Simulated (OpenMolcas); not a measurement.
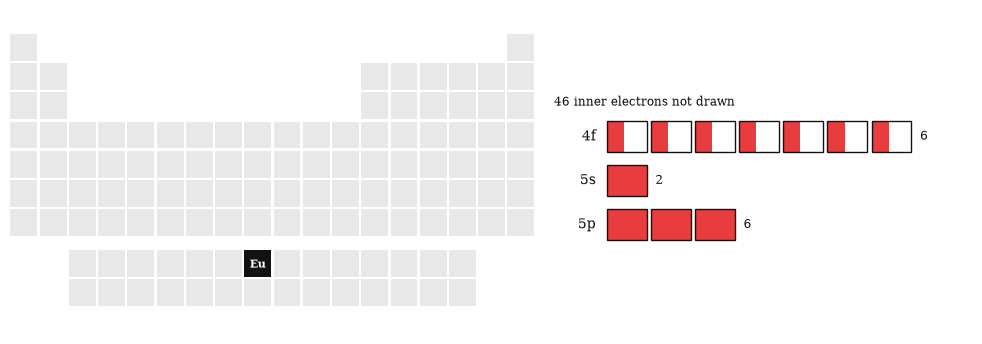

Left, the place of europium in the periodic table; right, the outer shells of the leading configuration of the lowest level: a box for each of the 2l + 1 orbitals, shaded by the share of the shell that is filled, with the electron count at the right.

## Eu³⁺: multiconfigurational calculation (part 1 of 2)

- system: Eu³⁺, among 6 point charges of −1 e at 2.4 Å, tetragonal octahedron (D4h), axial distortion 1.19, whose field is part of the energies.
- method: state-averaged CASSCF, active space 6 electrons in the shell 4f, basis ANO-RCC-VTZP, DKH2 scalar Hamiltonian, spin-orbit coupling by RASSI with atomic mean-field integrals (OpenMolcas)

### Log (extracts)
```
--- SEWARD ---
Basis set label: EU.ANO-RCC...8S7P5D3F2G1H.

      Electronic valence basis set:
      ------------------
      Associated Effective Charge  63.000000 au
      Associated Actual Charge     63.000000 au
      Nuclear Model: Point charge

      Shell  nPrim  nBasis  Cartesian Spherical Contaminant
         s      25       8        X
         p      22       7        X
         d      15       5                 X
         f      11       3                 X
         g       4       2                 X
         h       2       1                 X
                  Relativistic Douglas-Kroll-Hess integrals:
                    - DKH order of Hamiltonian: 2
                    - DKH order of Properties : 0
                  Atomic mean-field integrals
--- RASSCF ---
Wave function specifications:
      -----------------------------

      Number of closed shell electrons          54
      Number of electrons in active shells       6
      Max number of holes in RAS1 space          0
      Max nr of electrons in RAS3 space          0
      Number of inactive orbitals               27
      Number of active orbitals                  7
      Number of secondary orbitals              70
      Spin quantum number                      3.0
      State symmetry                             1
Orbital specifications:
      -----------------------

      Symmetry species                           1   2
                                                ag  au
      Frozen orbitals                            0   0
      Inactive orbitals                         15  12
      Active orbitals                            0   7
      RAS1 orbitals                              0   0
      RAS2 orbitals                              0   7
      RAS3 orbitals                              0   0
      Secondary orbitals                        36  34
      Deleted orbitals                           0   0
      Number of basis functions                 51  53
      Number of CSFs                             7
      Number of root(s) required                 7
      Iter CI   SX   CI       RASSCF       Energy    max ROT     max BLB   max BLB  Level Ln srch  Step   QN
          iter iter root      energy       change     param      element    value   shift minimum  type update
 Nr of preliminary CI iterations:   1
      Total energies have been shifted. Add               -10000.00 au
        1   1   12    0  -837.12506136    0.00E+00  -8.59E-02   10  23 2 -3.01E-01*  0.00   0.00    SX    NO
        2   1   14    0  -837.22049454   -9.54E-02*  7.54E-02   15  18 1  1.78E-01*  0.29   0.00    SX    NO
        3   1   13    0  -837.25279146   -3.23E-02*  6.28E-02    9  25 2  1.32E-01*  0.00   0.00    SX    NO
        4   1   14    0  -837.26139998   -8.61E-03* -5.70E-02   15  18 1  1.13E-01*  0.22   0.00    SX    NO
        5   1   13    0  -837.27157915   -1.02E-02*  2.24E-02   15  18 1 -9.00E-02*  0.00   0.55    LS   YES
        6   1   12    0  -837.29164915   -2.01E-02*  3.43E-03    9  25 2  1.26E-02*  0.07   1.14    QN   YES
        7   1   10    0  -837.29194615   -2.97E-04*  8.65E-04   12  26 1  3.75E-04*  0.09   1.00    QN   YES
        8   1    9    0  -837.29194658   -4.31E-07* -8.28E-04   13  21 2  2.90E-04*  0.09   0.55    SX   YES
        9   1    9    0  -837.29194668   -9.46E-08* -4.01E-04   13  21 2 -2.83E-04*  0.09   0.52    LS   YES
       10   1    7    0  -837.29194741   -7.30E-07*  2.80E-05    9  28 2  4.29E-05   0.09   1.00    QN   YES
       11   1    6    0  -837.29194741   -3.77E-09   8.36E-06   14  37 2 -1.36E-05   0.09   0.74    QN   YES
      Convergence after 11 iterations
       12   1    6    0  -837.29194741   -6.44E-10   8.36E-06   11  21 2  8.27E-07   0.09   0.74    QN   YES
      Natural orbitals and occupation numbers for root  1
      sym 2:   1.000000   1.000000   1.000000   1.000000   1.000000   1.000000   0.000000
      Natural orbitals and occupation numbers for root  2
      sym 2:  -0.000000   1.000000   1.000000   1.000000   1.000000   1.000000   1.000000
      Natural orbitals and occupation numbers for root  3
      sym 2:   1.000000   0.000000   1.000000   1.000000   1.000000   1.000000   1.000000
::    RASSCF root number  1 Total energy: -10837.29393580
::    RASSCF root number  2 Total energy: -10837.29393580
::    RASSCF root number  3 Total energy: -10837.29189181
::    RASSCF root number  4 Total energy: -10837.29107638
::    RASSCF root number  5 Total energy: -10837.29093232
::    RASSCF root number  6 Total energy: -10837.29093232
::    RASSCF root number  7 Total energy: -10837.29092746
--- RASSCF ---
Wave function specifications:
      -----------------------------

      Number of closed shell electrons          54
      Number of electrons in active shells       6
      Max number of holes in RAS1 space          0
      Max nr of electrons in RAS3 space          0
      Number of inactive orbitals               27
      Number of active orbitals                  7
      Number of secondary orbitals              70
      Spin quantum number                      2.0
      State symmetry                             1
Orbital specifications:
      -----------------------

      Symmetry species                           1   2
                                                ag  au
      Frozen orbitals                            0   0
      Inactive orbitals                         15  12
      Active orbitals                            0   7
      RAS1 orbitals                              0   0
      RAS2 orbitals                              0   7
      RAS3 orbitals                              0   0
      Secondary orbitals                        36  34
      Deleted orbitals                           0   0
      Number of basis functions                 51  53
      Number of CSFs                           140
      Number of root(s) required               140
      Iter CI   SX   CI       RASSCF       Energy    max ROT     max BLB   max BLB  Level Ln srch  Step   QN
          iter iter root      energy       change     param      element    value   shift minimum  type update
 Nr of preliminary CI iterations:   1
        1   1    0    0-10837.06898764    0.00E+00   0.00E+00   16  32 2 -1.79E-02*  0.00   0.00    SX    NO
      Natural orbitals and occupation numbers for root  1
      sym 2:   0.768902   0.897034   0.906732   0.923710   0.906732   0.827988   0.768902
      Natural orbitals and occupation numbers for root  2
      sym 2:   0.771635   0.827112   0.902675   0.925014   0.902675   0.899255   0.771635
      Natural orbitals and occupation numbers for root  3
      sym 2:   0.913782   0.789158   0.814445   0.769242   0.880024   0.907517   0.925834
::    RASSCF root number  1 Total energy: -10837.18200997
::    RASSCF root number  2 Total energy: -10837.18177525
::    RASSCF root number  3 Total energy: -10837.18145979
::    RASSCF root number  4 Total energy: -10837.18145979
::    RASSCF root number  5 Total energy: -10837.18112255
::    RASSCF root number  6 Total energy: -10837.16630341
::    RASSCF root number  7 Total energy: -10837.16630341
::    RASSCF root number  8 Total energy: -10837.16629704
::    RASSCF root number  9 Total energy: -10837.16629121
::    RASSCF root number 10 Total energy: -10837.16611147
::    RASSCF root number 11 Total energy: -10837.16599243
::    RASSCF root number 12 Total energy: -10837.16599243
::    RASSCF root number 13 Total energy: -10837.16595972
::    RASSCF root number 14 Total energy: -10837.16573142
::    RASSCF root number 15 Total energy: -10837.16562206
::    RASSCF root number 16 Total energy: -10837.16562206
::    RASSCF root number 17 Total energy: -10837.16510821
::    RASSCF root number 18 Total energy: -10837.16509253
::    RASSCF root number 19 Total energy: -10837.16508289
::    RASSCF root number 20 Total energy: -10837.16508289
::    RASSCF root number 21 Total energy: -10837.16490950
::    RASSCF root number 22 Total energy: -10837.16489471
::    RASSCF root number 23 Total energy: -10837.16081707
::    RASSCF root number 24 Total energy: -10837.16080782
::    RASSCF root number 25 Total energy: -10837.15997709
::    RASSCF root number 26 Total energy: -10837.15997709
::    RASSCF root number 27 Total energy: -10837.15976370
::    RASSCF root number 28 Total energy: -10837.15945477
::    RASSCF root number 29 Total energy: -10837.15938507
::    RASSCF root number 30 Total energy: -10837.15938507
--- RASSCF ---
Wave function specifications:
      -----------------------------

      Number of closed shell electrons          54
      Number of electrons in active shells       6
      Max number of holes in RAS1 space          0
      Max nr of electrons in RAS3 space          0
      Number of inactive orbitals               27
      Number of active orbitals                  7
      Number of secondary orbitals              70
      Spin quantum number                      1.0
      State symmetry                             1
Orbital specifications:
      -----------------------

      Symmetry species                           1   2
                                                ag  au
      Frozen orbitals                            0   0
      Inactive orbitals                         15  12
      Active orbitals                            0   7
      RAS1 orbitals                              0   0
      RAS2 orbitals                              0   7
      RAS3 orbitals                              0   0
      Secondary orbitals                        36  34
      Deleted orbitals                           0   0
      Number of basis functions                 51  53
      Number of CSFs                           588
      Number of root(s) required               162
      Iter CI   SX   CI       RASSCF       Energy    max ROT     max BLB   max BLB  Level Ln srch  Step   QN
          iter iter root      energy       change     param      element    value   shift minimum  type update
 Nr of preliminary CI iterations:   1
        1   1    0    0-10837.06149905    0.00E+00   0.00E+00   16  32 2 -1.94E-02*  0.00   0.00    SX    NO
      Natural orbitals and occupation numbers for root  1
      sym 2:   0.843253   0.864070   0.865683   0.862390   0.857282   0.864070   0.843253
      Natural orbitals and occupation numbers for root  2
      sym 2:   0.835011   0.870350   0.859809   0.868099   0.856741   0.870620   0.839369
      Natural orbitals and occupation numbers for root  3
      sym 2:   0.835011   0.856741   0.870350   0.868099   0.859809   0.870620   0.839369
::    RASSCF root number  1 Total energy: -10837.08834001
::    RASSCF root number  2 Total energy: -10837.08833072
::    RASSCF root number  3 Total energy: -10837.08833072
::    RASSCF root number  4 Total energy: -10837.08359348
::    RASSCF root number  5 Total energy: -10837.08358007
::    RASSCF root number  6 Total energy: -10837.08358007
::    RASSCF root number  7 Total energy: -10837.08355458
::    RASSCF root number  8 Total energy: -10837.08350122
::    RASSCF root number  9 Total energy: -10837.08344228
::    RASSCF root number 10 Total energy: -10837.08344228
::    RASSCF root number 11 Total energy: -10837.08332908
::    RASSCF root number 12 Total energy: -10837.08332704
::    RASSCF root number 13 Total energy: -10837.08317276
::    RASSCF root number 14 Total energy: -10837.08317276
::    RASSCF root number 15 Total energy: -10837.08297936
::    RASSCF root number 16 Total energy: -10837.08297335
::    RASSCF root number 17 Total energy: -10837.08274093
::    RASSCF root number 18 Total energy: -10837.08274093
::    RASSCF root number 19 Total energy: -10837.08247545
::    RASSCF root number 20 Total energy: -10837.08247423
::    RASSCF root number 21 Total energy: -10837.08219942
::    RASSCF root number 22 Total energy: -10837.08219942
::    RASSCF root number 23 Total energy: -10837.08195360
::    RASSCF root number 24 Total energy: -10837.08195350
::    RASSCF root number 25 Total energy: -10837.08180263
::    RASSCF root number 26 Total energy: -10837.08180263
::    RASSCF root number 27 Total energy: -10837.07882679
::    RASSCF root number 28 Total energy: -10837.07882580
::    RASSCF root number 29 Total energy: -10837.07882580
::    RASSCF root number 30 Total energy: -10837.07882184
```

(Continued in part 2.) Outcome of the run: converged.

Time and hardware: the OpenMolcas run behind this needed 68 s (wall time) on one thread of Arm Neoverse V1. Launch command: `OMP_NUM_THREADS=1 MOLCAS_MEM=2252 MOLCAS_PROJECT=a pymolcas a.inp > a.log`. The host was shared with other jobs.
